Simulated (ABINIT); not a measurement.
**Bethe–Salpeter calculation, with input and output: HfO2 (part 1 of 2)**

- system: HfO2 (Fm-3m, 3 atoms in the cell)
- method: Kohn-Sham DFT of a periodic cell, PBE, unnamed-code NC PBE, BSE, no spin polarisation (ABINIT 10.8.3)

The structure derives from an entry of the Crystallography Open Database.

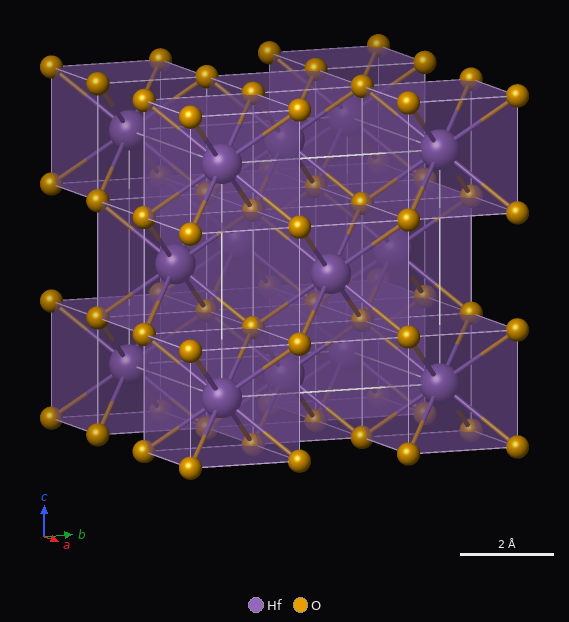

The structure (polyhedral view of the cell 4 times as large as that of the calculation, set on its symmetry axes, seen slightly off an axis; polyhedra are completed across the faces of the cell). An atom can appear more than once, as a periodic image.

### Input
```
# Datasets
ndtset 3

# Pseudopotentials
pp_dirpath "./"
pseudos "Hf.upf, O.upf"

# Structure
acell 3*1.0
rprim
     0.0000000000     4.8329745637     4.8329745637
     4.8329745637     0.0000000000     4.8329745637
     4.8329745637     4.8329745637     0.0000000000
ntypat 2
znucl 72 8
natom 3
typat 1 2 2
xred
            0.0            0.0            0.0
            3/4            3/4            3/4
            1/4            1/4            1/4

# Plane-wave basis
ecut 1088.455450 eV

# k points
kptopt 1
ngkpt 5 5 5
nshiftk 1
shiftk 0.11 0.21 0.31
chksymbreak 0
istwfk *1

# Exchange and correlation
ixc 11

# Bands and occupations
occopt 1

# SCF cycle
nstep 80
diemac 6.0

# Output
iomode 3
prteig 0
prtebands 0

# Dataset 1: ground state
nband1 19
tolvrs1 1.0e-12
prtden1 1
prtwf1 0
ngkpt1 5 5 5
nshiftk1 1
shiftk1 0.0 0.0 0.0

# Dataset 2: empty bands at fixed density
iscf2 -2
getden2 1
nband2 29
nbdbuf2 4
tolwfr2 1.0e-12
nstep2 120
prtden2 0

# Dataset 3: Bethe-Salpeter equation, Tamm-Dancoff
optdriver3 99
getwfk3 2
getden3 1
bs_calctype3 1
mbpt_sciss3 0.0 eV
bs_exchange_term3 1
bs_coulomb_term3 21
mdf_epsinf3 5.3
bs_coupling3 0
bs_algorithm3 2
bs_haydock_niter3 200
bs_haydock_tol3 0.02 0.0
bs_loband3 16
nband3 23
ecutwfn3 25.0
ecuteps3 4.0
bs_freq_mesh3 0.0 13.0 0.05 eV
zcut3 0.3 eV
inclvkb3 2
```

Run on 1 thread of Intel Xeon (Sapphire Rapids), 32 GiB of memory available, shared host.

Command:
```bash
abinit run.abi > log 2>&1
```

### Output
```
.Version 10.8.3 of ABINIT
 DATASET    1 : space group Fm -3 m (#225); Bravais cF (face-center cubic)
================================================================================
 Values of the parameters that define the memory need for DATASET  1.
     intxc =       0    ionmov =       0      iscf =       7    lmnmax =       8
     lnmax =       8     mgfft =      40  mpssoang =       4    mqgrid =    3001
     natom =       3  nloc_mem =       1    nspden =       1   nspinor =       1
    nsppol =       1      nsym =      48    n1xccc =    2501    ntypat =       2
    occopt =       1   xclevel =       2
       mpw =        2746          nfft =       64000          nkpt =          10
================================================================================
================================================================================

 DATASET    2 : space group Fm -3 m (#225); Bravais cF (face-center cubic)
================================================================================
 Values of the parameters that define the memory need for DATASET  2.
     intxc =       0    ionmov =       0      iscf =      -2    lmnmax =       8
     lnmax =       8     mgfft =      40  mpssoang =       4    mqgrid =    3001
     natom =       3  nloc_mem =       1    nspden =       1   nspinor =       1
    nsppol =       1      nsym =      48    n1xccc =    2501    ntypat =       2
    occopt =       1   xclevel =       2
       mpw =        2742          nfft =       64000          nkpt =         125
================================================================================
================================================================================

 DATASET    3 : space group Fm -3 m (#225); Bravais cF (face-center cubic)
================================================================================
 Values of the parameters that define the memory need for DATASET  3.
     intxc =       0    ionmov =       0      iscf =       7    lmnmax =       8
     lnmax =       8     mgfft =      32  mpssoang =       4    mqgrid =    3001
     natom =       3  nloc_mem =       1    nspden =       1   nspinor =       1
    nsppol =       1      nsym =      48    n1xccc =    2501    ntypat =       2
    occopt =       1   xclevel =       2
       mpw =        1367          nfft =       32768          nkpt =         125
================================================================================
================================================================================

--------------------------------------------------------------------------------
------------- Echo of variables that govern the present computation ------------
--------------------------------------------------------------------------------
 -outvars: echo values of preprocessed input variables --------
            acell      1.0000000000E+00  1.0000000000E+00  1.0000000000E+00 Bohr
              amu      1.78490000E+02  1.59994000E+01
  bs_coulomb_term1         11
  bs_coulomb_term2         11
  bs_coulomb_term3         21
     bs_freq_mesh1     0.00000000E+00  0.00000000E+00  3.67493222E-04 Hartree
     bs_freq_mesh2     0.00000000E+00  0.00000000E+00  3.67493222E-04 Hartree
     bs_freq_mesh3     0.00000000E+00  4.77741188E-01  1.83746611E-03 Hartree
 bs_haydock_niter1        100
 bs_haydock_niter2        100
 bs_haydock_niter3        200
        bs_loband1          0
        bs_loband2          0
        bs_loband3         16
      chksymbreak           0
           diemac      6.00000000E+00
             ecut1     4.00000000E+01 Hartree
             ecut2     4.00000000E+01 Hartree
             ecut3     2.50000000E+01 Hartree
          ecuteps1     0.00000000E+00 Hartree
          ecuteps2     0.00000000E+00 Hartree
          ecuteps3     4.00000000E+00 Hartree
          ecutwfn1     0.00000000E+00 Hartree
          ecutwfn2     0.00000000E+00 Hartree
          ecutwfn3     2.50000000E+01 Hartree
           getden1          0
           getden2          1
           getden3          1
           getwfk1          0
           getwfk2          0
           getwfk3          2
             iscf1          7
             iscf2         -2
             iscf3          7
              ixc          11
           jdtset        1    2    3
                       outvar_i_n : Printing only first  50 k-points.
         kptrlatt        5    0    0      0    5    0      0    0    5
          kptrlen      3.41742909E+01
       mdf_epsinf1     0.00000000E+00
       mdf_epsinf2     0.00000000E+00
       mdf_epsinf3     5.30000000E+00
            natom           3
            nband1         19
            nband2         29
            nband3         23
           nbdbuf1          0
           nbdbuf2          4
           nbdbuf3          0
           ndtset           3
            ngfft1         40      40      40
            ngfft2         40      40      40
            ngfft3         32      32      32
             nkpt1         10
             nkpt2        125
             nkpt3        125
           npweps1          0
           npweps2          0
           npweps3         65
            nstep1         80
            nstep2        120
            nstep3         80
             nsym          48
           ntypat           2
        optdriver1          0
        optdriver2          0
        optdriver3         99
           prtden1          1
           prtden2          0
           prtden3          1
        prtebands           0
           prteig           0
            prtwf1          0
            prtwf2          1
            prtwf3          1
            rprim      0.0000000000E+00  4.8329745637E+00  4.8329745637E+00
                       4.8329745637E+00  0.0000000000E+00  4.8329745637E+00
                       4.8329745637E+00  4.8329745637E+00  0.0000000000E+00
           shiftk1     0.00000000E+00  0.00000000E+00  0.00000000E+00
           shiftk2     1.10000000E-01  2.10000000E-01  3.10000000E-01
           shiftk3     1.10000000E-01  2.10000000E-01  3.10000000E-01
          spgroup         225
           tolvrs1     1.00000000E-12
           tolvrs2     0.00000000E+00
           tolvrs3     0.00000000E+00
           tolwfr1     0.00000000E+00
           tolwfr2     1.00000000E-12
           tolwfr3     0.00000000E+00
            typat      1  2  2
                       outvars : Printing only first  50 k-points.
           xangst      0.0000000000E+00  0.0000000000E+00  0.0000000000E+00
                       3.8362499974E+00  3.8362499974E+00  3.8362499974E+00
                       1.2787499991E+00  1.2787499991E+00  1.2787499991E+00
            xcart      0.0000000000E+00  0.0000000000E+00  0.0000000000E+00
                       7.2494618456E+00  7.2494618456E+00  7.2494618456E+00
                       2.4164872818E+00  2.4164872818E+00  2.4164872819E+00
             xred      0.0000000000E+00  0.0000000000E+00  0.0000000000E+00
                       7.5000000000E-01  7.5000000000E-01  7.5000000000E-01
                       2.5000000000E-01  2.5000000000E-01  2.5000000000E-01
             zcut1     3.67493260E-03 Hartree
             zcut2     3.67493260E-03 Hartree
             zcut3     1.10247967E-02 Hartree
            znucl       72.00000    8.00000

================================================================================

 chkinp: Checking input parameters for consistency, jdtset=   1.

 chkinp: Checking input parameters for consistency, jdtset=   2.

 chkinp: Checking input parameters for consistency, jdtset=   3.

================================================================================
== DATASET  1 ==================================================================

--- !DatasetInfo
iteration_state: {dtset: 1, }
dimensions: {natom: 3, nkpt: 10, mband: 19, nsppol: 1, nspinor: 1, nspden: 1, mpw: 2746, }
cutoff_energies: {ecut:  40.0, pawecutdg:  -1.0, }
electrons: {nelect:   3.80000000E+01, charge:   0.00000000E+00, occopt:   1.00000000E+00, tsmear:   1.00000000E-02, }
meta: {optdriver: 0, ionmov: 0, optcell: 0, iscf: 7, paral_kgb: 0, }
...

 Exchange-correlation functional for the present dataset will be:
  GGA: Perdew-Burke-Ernzerhof functional - ixc=11
  J.P.Perdew, K.Burke, M.Ernzerhof, PRL 77, 3865 (1996)

 Real(R)+Recip(G) space primitive vectors, cartesian coordinates (Bohr,Bohr^-1):
 R(1)=  0.0000000  4.8329746  4.8329746  G(1)= -0.1034560  0.1034560  0.1034560
 R(2)=  4.8329746  0.0000000  4.8329746  G(2)=  0.1034560 -0.1034560  0.1034560
 R(3)=  4.8329746  4.8329746  0.0000000  G(3)=  0.1034560  0.1034560 -0.1034560
 Unit cell volume ucvol=  2.2577379E+02 bohr^3
 Angles (23,13,12)=  6.00000000E+01  6.00000000E+01  6.00000000E+01 degrees

 getcut: wavevector=  0.0000  0.0000  0.0000  ngfft=  40  40  40
         ecut(hartree)=     40.000   => boxcut(ratio)=   2.05558

--- Pseudopotential description ------------------------------------------------
- pspini: atom type   1  psp file is ./Hf.upf
  72.00000  26.00000  171031                  znucl, zion, pspdat
12 -101130 3 -1 1656                          pspcod,pspxc,lmax,lloc,mmax
     nproj     2     2     2     2

- pspini: atom type   2  psp file is ./O.upf
   8.00000   6.00000  171031                  znucl, zion, pspdat
12 -101130 2 -1 936                           pspcod,pspxc,lmax,lloc,mmax
     nproj     2     2     1     0

   2.14137677E+03                                ecore*ucvol(ha*bohr**3)
--------------------------------------------------------------------------------

================================================================================

--- !BeginCycle
iteration_state: {dtset: 1, }
solver: {iscf: 7, nstep: 80, nline: 4, wfoptalg: 0, }
tolerances: {tolvrs: 1.00E-12, }
...

     iter   Etot(hartree)      deltaE(h)  residm     vres2
 ETOT  1  -280.21813636057    -2.802E+02 4.570E-01 5.252E+04
 ETOT  2  -259.85149527208     2.037E+01 4.796E-01 2.429E+05
 ETOT  3  -292.70289239839    -3.285E+01 4.243E-01 3.517E+04
 ETOT  4  -299.37592956886    -6.673E+00 4.497E-01 1.813E+03
 ETOT  5  -299.81214051280    -4.362E-01 1.612E-01 2.065E+03
 ETOT  6  -300.00316840364    -1.910E-01 5.872E-01 1.529E+03
 ETOT  7  -300.07163598048    -6.847E-02 4.392E-02 1.477E+03
 ETOT  8  -300.08175476207    -1.012E-02 9.831E-04 1.391E+03
 ETOT  9  -300.08412607252    -2.371E-03 1.285E-03 1.113E+03
 ETOT 10  -298.00277531001     2.081E+00 2.367E-01 1.535E+04
 ETOT 11  -296.23767094266     1.765E+00 5.084E-02 2.453E+04
 ETOT 12  -272.81759871838     2.342E+01 5.269E-01 1.422E+05
 ETOT 13  -292.13256564116    -1.931E+01 2.398E-01 3.690E+04
 ETOT 14  -298.35411401521    -6.222E+00 6.739E-01 4.034E+03
 ETOT 15  -299.56642050166    -1.212E+00 3.350E-01 2.012E+03
 ETOT 16  -299.38326114773     1.832E-01 1.121E-01 4.894E+03
 ETOT 17  -299.87544758908    -4.922E-01 5.670E-02 3.458E+03
 ETOT 18  -300.36654699387    -4.911E-01 4.692E-02 3.387E+01
 ETOT 19  -300.33886357411     2.768E-02 4.743E-04 2.183E+02
 ETOT 20  -300.36179162535    -2.293E-02 3.272E-04 4.751E+01
 ETOT 21  -300.36749516074    -5.704E-03 2.678E-04 2.737E+01
 ETOT 22  -300.37104614708    -3.551E-03 7.349E-05 1.116E-01
 ETOT 23  -300.37106484127    -1.869E-05 2.572E-07 4.834E-03
 ETOT 24  -300.37106573706    -8.958E-07 7.224E-09 4.521E-05
 ETOT 25  -300.37106574544    -8.375E-09 3.213E-10 7.501E-06
 ETOT 26  -300.37106574723    -1.791E-09 3.274E-11 3.560E-07
 ETOT 27  -300.37106574729    -5.690E-11 4.278E-13 8.399E-10
 ETOT 28  -300.37106574730    -1.063E-11 7.774E-15 8.515E-11
 ETOT 29  -300.37106574728     1.768E-11 4.207E-16 7.927E-12
 ETOT 30  -300.37106574727     9.209E-12 1.588E-17 2.058E-13

 At SCF step   30       vres2   =  2.06E-13 < tolvrs=  1.00E-12 =>converged.

 Cartesian components of stress tensor (hartree/bohr^3)
  sigma(1 1)=  1.46308729E-04  sigma(3 2)=  0.00000000E+00
  sigma(2 2)=  1.46308729E-04  sigma(3 1)=  0.00000000E+00
  sigma(3 3)=  1.46308729E-04  sigma(2 1)=  0.00000000E+00

--- !ResultsGS
iteration_state: {dtset: 1, }
comment   : Summary of ground state results
lattice_vectors:
- [  0.0000000,   4.8329746,   4.8329746, ]
- [  4.8329746,   0.0000000,   4.8329746, ]
- [  4.8329746,   4.8329746,   0.0000000, ]
lattice_lengths: [   6.83486,    6.83486,    6.83486, ]
lattice_angles: [ 60.000,  60.000,  60.000, ] # degrees, (23, 13, 12)
lattice_volume:   2.2577379E+02
convergence: {deltae:  9.209E-12, res2:  2.058E-13, residm:  1.588E-17, diffor: null, }
etotal    :  -3.00371066E+02
entropy   :   0.00000000E+00
fermie    :   3.36895052E-01
cartesian_stress_tensor: # hartree/bohr^3
- [  1.46308729E-04,   0.00000000E+00,   0.00000000E+00, ]
- [  0.00000000E+00,   1.46308729E-04,   0.00000000E+00, ]
- [  0.00000000E+00,   0.00000000E+00,   1.46308729E-04, ]
pressure_GPa:  -4.3046E+00
xred      :
- [  0.0000E+00,   0.0000E+00,   0.0000E+00, Hf]
- [  7.5000E-01,   7.5000E-01,   7.5000E-01,  O]
- [  2.5000E-01,   2.5000E-01,   2.5000E-01,  O]
cartesian_forces: # hartree/bohr
- [ -1.18856612E-27,   1.18856612E-27,   1.18856612E-27, ]
- [ -3.86283988E-27,   2.97141529E-28,   2.07999070E-27, ]
- [  5.05140600E-27,  -1.48570765E-27,  -3.26855682E-27, ]
force_length_stats: {min:   2.05865690E-27, max:   6.19737795E-27, mean:   4.21777597E-27, }
...

 Integrated electronic density in atomic spheres:
 ------------------------------------------------
 Atom  Sphere_radius  Integrated_density
    1        2.00000         22.15367359
    2        2.00000          6.34513823
    3        2.00000          6.34513823
================================================================================
```
